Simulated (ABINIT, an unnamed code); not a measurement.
# Quasiparticle gap of TlBr (Pm-3m) in ABINIT, part 2 of 2

Wanted: ground state, empty states, screening and self-energy for TlBr (Pm-3m).

ABINIT 10.8.3.22 (patched build); PBE and many-body steps on it, plane waves. Known limits of the many-body steps: not at the basis limit; exchange with frozen shells missing; no spin-orbit coupling; coarse k mesh.

So far. Step 2 (Ground state): The gap is direct, at (0.500, 0.000, 0.000). Step 3 (Bands along the symmetry lines): The gap is 1.863 eV, as in the run before at this level.

**4. Empty states on the mesh, 2×2×2 mesh, 122 bands**

Level of this step: DFT, PBE, plane waves, norm-conserving pseudopotentials (ABINIT).

The sums over transitions need many empty states on a uniform mesh; this step solves for them.

run.abi reads:

```
acell 3*1.0 Angstrom
rprim 
  3.980000000000 0.000000000000 0.000000000000
  0.000000000000 3.980000000000 0.000000000000
  0.000000000000 0.000000000000 3.980000000000
ntypat 2
znucl 81 35
natom 2
typat 1 2
xred 
  0.000000000000 0.000000000000 0.000000000000
  0.500000000000 0.500000000000 0.500000000000
pp_dirpath "pseudos"
pseudos "Tl.upf, Br.upf"
ecut 27
ngkpt 2 2 2
nshiftk 1
shiftk 0 0 0
kptopt 1
chksymbreak 0
iscf -2
irdden 1
istwfk *1
nband 122
nbdbuf 10
tolwfr 1e-09
nstep 60
prtvol 0
indata_prefix "in"
outdata_prefix "out"
tmpdata_prefix "tmp"
```

On the command line:

```sh
abinit run.abi > log
```

Numbers of over 12 decimals in the logs are rounded to 6 here.

The program printed:

```text
.Version 10.8.3.22 of ABINIT. v10.8.2 released Aug 2026.

 Symmetries : space group Pm -3 m (#221); Bravais cP (primitive cubic)
[... echo of the input left out ...]
== DATASET  1 ==================================================================
-   mpi_nproc: 1, omp_nthreads: -1 (-1 if OMP is not activated)

--- !DatasetInfo
iteration_state: {dtset: 1, }
dimensions: {natom: 2, nkpt: 4, mband: 122, nsppol: 1, nspinor: 1, nspden: 1, mpw: 2897, }
cutoff_energies: {ecut:  27.0, pawecutdg:  -1.0, }
electrons: {nelect:   2.00000000E+01, charge:   0.00000000E+00, occopt:   1.00000000E+00, tsmear:   1.00000000E-02, }

 Real(R)+Recip(G) space primitive vectors, cartesian coordinates (Bohr,Bohr^-1):
 R(1)=  7.5211100  0.0000000  0.0000000  G(1)=  0.1329591  0.0000000  0.0000000
 R(2)=  0.0000000  7.5211100  0.0000000  G(2)=  0.0000000  0.1329591  0.0000000
 R(3)=  0.0000000  0.0000000  7.5211100  G(3)=  0.0000000  0.0000000  0.1329591
 Unit cell volume ucvol=  4.2544735E+02 bohr^3
 Angles (23,13,12)=  9.00000000E+01  9.00000000E+01  9.00000000E+01 degrees

 getcut: wavevector=  0.0000  0.0000  0.0000  ngfft=  36  36  36
         ecut(hartree)=     27.000   => boxcut(ratio)=   2.04632

--- Pseudopotential description ------------------------------------------------
- Tl Generated using ONCVPSP code by D. R. Hamann
- 81.00000  13.00000  171031                  znucl, zion, pspdat
12 -101130 2 -1 2032                          pspcod,pspxc,lmax,lloc,mmax
     nproj     2     2     2
  pspatm : epsatm=   37.39256818
         --- l  ekb(1:nproj) -->
             0    6.295440    0.907352
             1    4.391343    0.897014
             2   -2.699491   -0.589612
 pspatm: atomic psp has been read  and splines computed

- Br Generated using ONCVPSP code by D. R. Hamann
- 35.00000   7.00000  171031                  znucl, zion, pspdat
12 -101130 2 -1 1098                          pspcod,pspxc,lmax,lloc,mmax
     nproj     2     2     2
  pspatm : epsatm=   11.64859065
         --- l  ekb(1:nproj) -->
[...]
pspatm: atomic psp has been read  and splines computed

--------------------------------------------------------------------------------

================================================================================
 prteigrs : about to open file out_EIG
 Non-SCF case, kpt    1 (  0.00000  0.00000  0.00000), residuals and eigenvalues=
  1.35E-10  8.50E-11  1.44E-10  1.62E-10  6.75E-10  9.65E-10  1.68E-10  3.99E-11
  1.08E-10  4.39E-10  1.29E-10  2.93E-10  5.95E-11  3.78E-10  6.67E-10  7.79E-11
  6.28E-11  1.03E-10  3.10E-10  6.85E-11  4.73E-10  9.29E-10  3.20E-10  8.35E-10
[...]
2.32E-05  1.45E-04
 -4.2420E-01 -2.9061E-01 -2.9061E-01 -2.8411E-01 -2.8411E-01 -2.8411E-01
 -9.0381E-02  3.2800E-02  3.2800E-02  3.2800E-02  3.3848E-01  3.3848E-01
  3.4607E-01  3.4607E-01  3.4607E-01  4.9017E-01  5.7558E-01  5.7558E-01
[...]
2.8713E+00  2.9042E+00  2.9042E+00  2.9042E+00  2.9248E+00  2.9248E+00
  2.9383E+00  2.9383E+00  2.9383E+00  3.0066E+00  3.0071E+00  3.0089E+00
  3.0145E+00  3.0154E+00
 prteigrs : prtvol=0 or 1, do not print more k-points.

--- !ResultsGS
iteration_state: {dtset: 1, }
comment   : Summary of ground state results
lattice_vectors:
- [  7.5211100,   0.0000000,   0.0000000, ]
- [  0.0000000,   7.5211100,   0.0000000, ]
- [  0.0000000,   0.0000000,   7.5211100, ]
lattice_lengths: [   7.52111,    7.52111,    7.52111, ]
lattice_angles: [ 90.000,  90.000,  90.000, ] # degrees, (23, 13, 12)
lattice_volume:   4.2544735E+02
convergence: {deltae:  0.000E+00, res2:  0.000E+00, residm:  9.932E-10, diffor:  0.000E+00, }
etotal    :  -7.66013434E+01
entropy   :   0.00000000E+00
fermie    :   8.04876558E-02
cartesian_stress_tensor: null
pressure_GPa: null
xred      :
- [  0.0000E+00,   0.0000E+00,   0.0000E+00, Tl]
- [  5.0000E-01,   5.0000E-01,   5.0000E-01, Br]
cartesian_forces: null
force_length_stats: {min: null, max: null, mean: null, }

 Integrated electronic density in atomic spheres:
 ------------------------------------------------
 Atom  Sphere_radius  Integrated_density
[...]
================================================================================

 ----iterations are completed or convergence reached----

 Mean square residual over all n,k,spin=   37.015E-11; max=  99.321E-11
 reduced coordinates (array xred) for    2 atoms
       0.000000000000      0.000000000000      0.000000000000
       0.500000000000      0.500000000000      0.500000000000

 cartesian coordinates (angstrom) at end:
    1      0.000000     0.000000     0.000000
    2      1.990000     1.990000     1.990000
 length scales=  1.889726125908  1.889726125908  1.889726125908 bohr
              =  1.000000000000  1.000000000000  1.000000000000 angstroms
 prteigrs : about to open file out_EIG
 Eigenvalues (hartree) for nkpt=   4  k points:
 kpt#   1, nband=122, wtk=  0.12500, kpt=  0.0000  0.0000  0.0000 (reduced coord)
[...]
2.79840    2.79840    2.82575    2.87128    2.87128    2.90420    2.90420    2.90420
   2.92484    2.92484    2.93833    2.93833    2.93833    3.00665    3.00709    3.00889
   3.01448    3.01539
 prteigrs : prtvol=0 or 1, do not print more k-points.

== END DATASET(S) ==============================================================
================================================================================

 -outvars: echo values of variables after computation  --------
            nband         122
             nkpt           4
          spgroup         221
 [... the other variables as echoed above ...]

 Calculation completed.
```

Numbers from this step:

* gap: 1.863 eV
* k of the valence top: 0.5, 0, 0
* k of the conduction bottom: 0.5, 0, 0
* least direct gap: 1.863 eV
* k points computed: 4
* lowest point of the top converged band, above the valence top: 72.5347 eV

On this mesh the gap is 1.863 eV.

**5. Screening, 2×2×2 mesh, 112 bands, screening to 176.9 eV**

The RPA dielectric matrix is built and inverted for each q.

This step: RPA screening on PBE, plane waves, norm-conserving pseudopotentials.

run.abi, as its differences from that of step 4:

```diff
@@ -20,10 +20,11 @@
 chksymbreak 0
-iscf -2
-irdden 1
 istwfk *1
-nband 122
-nbdbuf 10
-tolwfr 1e-09
-nstep 60
-prtvol 0
+occopt 1
+irdwfk 1
+optdriver 3
+nband 112
+ecuteps 6.5
+inclvkb 2
+awtr 1
+symchi 1
 indata_prefix "in"
```

On the command line:

```sh
abinit run.abi > log
```

The program printed:

```text
.Version 10.8.3.22 of ABINIT. v10.8.2 released Aug 2026.

 Symmetries : space group Pm -3 m (#221); Bravais cP (primitive cubic)
[... echo of the input left out ...]
== DATASET  1 ==================================================================
-   mpi_nproc: 1, omp_nthreads: -1 (-1 if OMP is not activated)

--- !DatasetInfo
iteration_state: {dtset: 1, }
dimensions: {natom: 2, nkpt: 4, mband: 112, nsppol: 1, nspinor: 1, nspden: 1, mpw: 2897, }
cutoff_energies: {ecut:  27.0, pawecutdg:  -1.0, }
electrons: {nelect:   2.00000000E+01, charge:   0.00000000E+00, occopt:   1.00000000E+00, tsmear:   1.00000000E-02, }

 SCREENING: Calculation of the susceptibility and dielectric matrices

 Based on a program developped by R.W. Godby, V. Olevano, G. Onida, and L. Reining.
 Incorporated in ABINIT by V. Olevano, G.-M. Rignanese, and M. Torrent.
.Using double precision arithmetic ; gwpc =  8

[... cell and pseudopotentials left out ...]
--------------------------------------------------------------------------------

 ==== K-mesh for the wavefunctions ====
 Number of points in the irreducible wedge :     4
[... list of points left out ...]
 Together with 48 symmetry operations and time-reversal symmetry
 yields     8 points in the full Brillouin Zone.

 ==== Q-mesh for the screening function ====
 Number of points in the irreducible wedge :     4
[... list of points left out ...]
 Together with 48 symmetry operations and time-reversal symmetry
 yields     8 points in the full Brillouin Zone.

 setmesh: FFT mesh size selected  =    27x   27x   27
          total number of points  =        19683

 vcoul_init : cutoff-mode = AUXILIARY_FUNCTION
 q-points for optical limit:   1
     1)      0.000010    0.000020    0.000030

- screening: taking advantage of time-reversal symmetry
- Maximum band index for partially occupied states nbvw = 10
- Remaining bands to be divided among processors   nbcw = 102
- Number of bands treated by each node ~102

 Number of electrons calculated from density =   20.0000; Expected =   20.0000
 average of density, n =  0.047009
 r_s =    1.7189
 omega_plasma =   20.9145 [eV]

 calculating chi0 at frequencies [eV] :
  1    0.000000E+00    0.000000E+00
  2    0.000000E+00    2.091451E+01

--------------------------------------------------------------------------------
  q-point number  1        q = ( 0.000000, 0.000000, 0.000000) [r.l.u.]
--------------------------------------------------------------------------------
[... chi0 elements left out ...]
 For q-point:  0.000010 0.000020 0.000030
  dielectric constant =  16.0198
  dielectric constant without local fields =  18.2046

  Average fulfillment of the sum rule on Im[epsilon] for q-point    1 :     95.77  [%]
[... wings left out ...]
  q-point number  2        q = ( 0.500000, 0.000000, 0.000000) [r.l.u.]
--------------------------------------------------------------------------------
[... chi0 elements left out ...]
  Average fulfillment of the sum rule on Im[epsilon] for q-point    2 :    113.44  [%]

 [... 2 further q-points ...]
```

This step gave:

| Property | Result |
| --- | --- |
| ε∞ with local fields, on this mesh, along the program's q direction | 16.02 |
| the same without local fields | 18.20 |
| plasma frequency | 20.91 eV |
| plane waves in the screening matrix | 341 |

Local fields lower ε∞ by 12 %. On a Γ-centred mesh this coarse the value itself is usually too large, while a short band sum pulls it down.

**6. Self-energy, 2×2×2 mesh, 112 bands, screening to 176.9 eV**

The self-energy is evaluated for the states that the input lists, and the levels follow from it, in one-shot runs by the linearised quasiparticle equation.

This step: G0W0 on PBE, plane waves, norm-conserving pseudopotentials.

run.abi, as its differences from that of step 5:

```diff
@@ -23,8 +23,17 @@
 irdwfk 1
-optdriver 3
+optdriver 4
 nband 112
+gwcalctyp 0
+ecutsigx 27
+symsigma 1
+nkptgw 2
+kptgw 
+  0.5000000000 0.0000000000 0.0000000000
+  0.0000000000 0.0000000000 0.0000000000
+bdgw 
+  8 13
+  8 12
 ecuteps 6.5
-inclvkb 2
-awtr 1
-symchi 1
+irdscr 1
+ppmodel 1
 indata_prefix "in"
```

On the command line:

```sh
abinit run.abi > log
```

The program printed:

```text
.Version 10.8.3.22 of ABINIT. v10.8.2 released Aug 2026.

 Symmetries : space group Pm -3 m (#221); Bravais cP (primitive cubic)
[... echo of the input left out ...]
== DATASET  1 ==================================================================
-   mpi_nproc: 1, omp_nthreads: -1 (-1 if OMP is not activated)

--- !DatasetInfo
iteration_state: {dtset: 1, }
dimensions: {natom: 2, nkpt: 4, mband: 112, nsppol: 1, nspinor: 1, nspden: 1, mpw: 2897, }
cutoff_energies: {ecut:  27.0, pawecutdg:  -1.0, }
electrons: {nelect:   2.00000000E+01, charge:   0.00000000E+00, occopt:   1.00000000E+00, tsmear:   1.00000000E-02, }

 SIGMA: Calculation of the GW corrections

 Based on a program developped by R.W. Godby, V. Olevano, G. Onida, and L. Reining.
 Incorporated in ABINIT by V. Olevano, G.-M. Rignanese, and M. Torrent.
.Using double precision arithmetic ; gwpc =  8

[... cell and pseudopotentials left out ...]
--------------------------------------------------------------------------------

 ==== K-mesh for the wavefunctions ====
 Number of points in the irreducible wedge :     4
[... list of points left out ...]
 Together with 48 symmetry operations and time-reversal symmetry
 yields     8 points in the full Brillouin Zone.

 ==== Q-mesh for screening function ====
 Number of points in the irreducible wedge :     4
[... list of points left out ...]
 Together with 48 symmetry operations and time-reversal symmetry
 yields     8 points in the full Brillouin Zone.

 vcoul_init : cutoff-mode = AUXILIARY_FUNCTION
 q-points for optical limit:   1
     1)      0.000010    0.000020    0.000030
 setmesh: FFT mesh size selected  =    36x   36x   36
          total number of points  =        46656

 Number of electrons calculated from density =   20.0000; Expected =   20.0000
 average of density, n =  0.047009
 r_s =    1.7189
 omega_plasma =   20.9145 [eV]

 === KS Band Gaps ===
  >>>> For spin  1
   Minimum direct gap =   1.8632 [eV], located at k-point      :   0.5000  0.0000  0.0000
   Fundamental gap    =   1.8632 [eV], Top of valence bands at :   0.5000  0.0000  0.0000
                                       Bottom of conduction at :   0.5000  0.0000  0.0000
 SIGMA fundamental parameters:
 PLASMON POLE MODEL  1
 number of plane-waves for SigmaX                 2897
 number of plane-waves for SigmaC and W            341
 number of plane-waves for wavefunctions          2897
 number of bands                                   112
 number of independent spin polarizations            1
 number of spinorial components                      1
 number of k-points in IBZ                           4
 number of q-points in IBZ                           4
 number of symmetry operations                      48
 number of k-points in BZ                            8
 number of q-points in BZ                            8
 number of frequencies for dSigma/dE                 9
 frequency step for dSigma/dE [eV]                0.25
 number of omega for Sigma on real axis              0
 max omega for Sigma on real axis  [eV]           0.00
 zcut for avoiding poles [eV]                     0.10

 EPSILON^-1 parameters (SCR file):
 dimension of the eps^-1 matrix on file            341
 dimension of the eps^-1 matrix used               341
 number of plane-waves for wavefunctions          2897
 number of bands                                   112
 number of q-points in IBZ                           4
 number of frequencies                               2
 number of real frequencies                          1
 number of imag frequencies                          1

 matrix elements of self-energy operator (all in [eV])

 Perturbative Calculation

--- !SelfEnergy_ee
iteration_state: {dtset: 1, }
kpoint     : [   0.500,    0.000,    0.000, ]
spin       : 1
KS_gap     :    1.863
QP_gap     :    2.496
Delta_QP_KS:    0.633
data: !SigmaeeData |
     Band     E0 <VxcDFT>   SigX SigC(E0)      Z dSigC/dE  Sig(E)    E-E0       E
        8   1.391 -13.101 -16.613   2.850   0.778  -0.285 -13.615  -0.514   0.877
        9   1.391 -13.101 -16.613   2.850   0.778  -0.285 -13.615  -0.514   0.877
       10   2.190 -13.375 -15.870   1.758   0.789  -0.267 -13.956  -0.581   1.609
       11   4.053  -8.537  -5.207  -3.266   0.813  -0.229  -8.485   0.052   4.105
       12   7.964  -9.384  -5.600  -3.508   0.809  -0.236  -9.162   0.223   8.186
       13   7.964  -9.384  -5.600  -3.508   0.809  -0.236  -9.162   0.223   8.186

--- !SelfEnergy_ee
iteration_state: {dtset: 1, }
kpoint     : [   0.000,    0.000,    0.000, ]
spin       : 1
KS_gap     :    8.318
QP_gap     :    9.255
Delta_QP_KS:    0.937
data: !SigmaeeData |
     Band     E0 <VxcDFT>   SigX SigC(E0)      Z dSigC/dE  Sig(E)    E-E0       E
        8   0.893 -12.426 -16.077   2.878   0.777  -0.287 -13.027  -0.601   0.291
        9   0.893 -12.426 -16.077   2.878   0.777  -0.287 -13.027  -0.601   0.291
       10   0.893 -12.426 -16.077   2.878   0.777  -0.287 -13.027  -0.601   0.291
       11   9.211  -7.982  -3.334  -4.234   0.811  -0.233  -7.646   0.336   9.546
       12   9.211  -7.982  -3.334  -4.234   0.811  -0.233  -7.646   0.336   9.546

== END DATASET(S) ==============================================================
================================================================================

 -outvars: echo values of variables after computation  --------
           etotal      0.0000000000E+00
            nband         112
             nkpt           4
          spgroup         221
 [... the other variables as echoed above ...]

 Calculation completed.
```

Numbers from this step:

```
G0W0 gap on the points computed              : 2.496 eV
starting gap on the mesh                     : 1.863 eV
k of the valence top                         : 0.5, 0, 0
k of the conduction bottom                   : 0.5, 0, 0
Z at the valence top                         : 0.789
Z at the conduction bottom                   : 0.813
least direct G0W0 gap on the computed points : 2.496 eV
```

The gap on the mesh goes from 1.86 eV to 2.50 eV, a correction of +0.63 eV.

Limits: finite bands, cutoff and mesh; exchange with frozen shells missing; no spin-orbit coupling; coarse k mesh. v1 is the top filled band, c1 the lowest empty one. Levels before and after the correction, in eV, zero at the valence-band top of each column:

|  | conduction bottom | valence top |
| --- | --- | --- |
| Kohn-Sham | 1.86 | 0.00 |
| G0W0 | 2.50 | 0.00 |

|  | level | energy (eV) |
| --- | --- | --- |
| Kohn-Sham | (0.5 0 0) v3-v2 | -0.799 |
| Kohn-Sham | (0.5 0 0) v1 | 0.000 |
| Kohn-Sham | (0.5 0 0) c1 | 1.863 |
| Kohn-Sham | (0.5 0 0) c2-c3 | 5.773 |
| G0W0 | (0.5 0 0) v3-v2 | -0.732 |
| G0W0 | (0.5 0 0) v1 | 0.000 |
| G0W0 | (0.5 0 0) c1 | 2.496 |
| G0W0 | (0.5 0 0) c2-c3 | 6.577 |

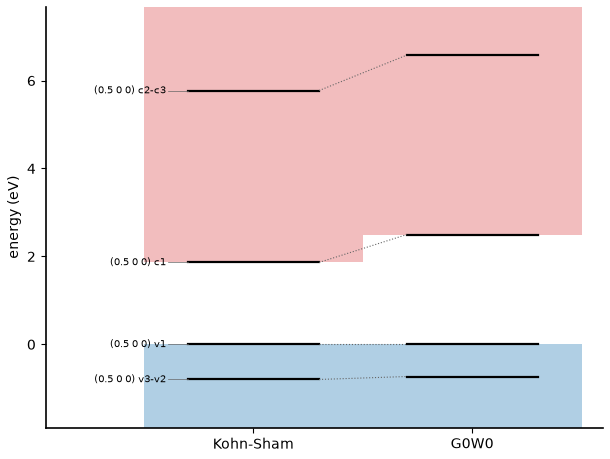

Levels before and after the correction. Shaded: valence and conduction bands.

**8. Outcome**

```yaml
pbe_gap: 1.86 eV, direct
g0w0_gap_on_the_mesh: 2.50 eV
gw_settings: 2×2×2 mesh, 112 bands, screening to 176.9 eV, Godby-Needs plasmon pole
known_limits: not at the basis limit; exchange with frozen shells missing; no spin-orbit coupling; coarse k mesh
```

What this shows: G0W0 moves the gap on the mesh from 1.86 eV to 2.50 eV (+0.63 eV), with Z of 0.79 and 0.81 at the edges. Local fields lower the RPA ε∞ on this mesh from 18.20 to 16.02; a Γ-centred mesh this coarse tends to raise both, most where the direct gap is narrow, while a short band sum lowers them. Only 2 of the mesh's irreducible points were corrected, so a valley elsewhere could overtake. Bands and cutoff are finite, so the gap is not at the basis limit. The miss can reach some tenths of an eV and take either sign; the mesh is an error of its own. In the G0W0 run levels were corrected at 2 k points alone, so a gap called «on the mesh» is the least over those, and an edge elsewhere would be missed. The 2×2×2 mesh is coarse for this cell, which bears on the long-range parts of exchange and screening. Where an edge is built on 6p states of lead, bismuth or thallium, scalar-relativistic gaps usually stand too wide, by a few tenths to over one eV. The norm-conserving file of at least one element keeps a d shell over frozen s and p shells of the same row. Exchange with those shells is missing from the self-energy, an error of 0.3 to 0.9 eV in cases checked, whose sign depends on which edge lies on those atoms. The many-body steps are scalar-relativistic: spin-orbit coupling is not in them.

[Paths, hosts, dates, memory and timing lines, banners, echoed tables and standing remarks are left out of the program output.]

[Logs are printed without paths, hosts, clocks, repeated set-up lines and the standing remarks that a program may print on its own settings, such as how far it seeks lower states.]

[Runs of the session that timed out or met a known fault of the program may be left out.]

[Hosts, paths, dates, database ids (printed as entryN), source tags and the programs' standing remarks are cut or masked in the printed files.]

[G0W0 gaps are taken among the corrected bands and points alone; a level outside them can change the order at an edge.]

[Where the unnamed code stands beside ABINIT at settings called matched, ABINIT's density can come from a denser mesh and the files from another edition; pairs whose starting gaps differed by over 0.03 eV were left out, so agreement reads better than it is.]
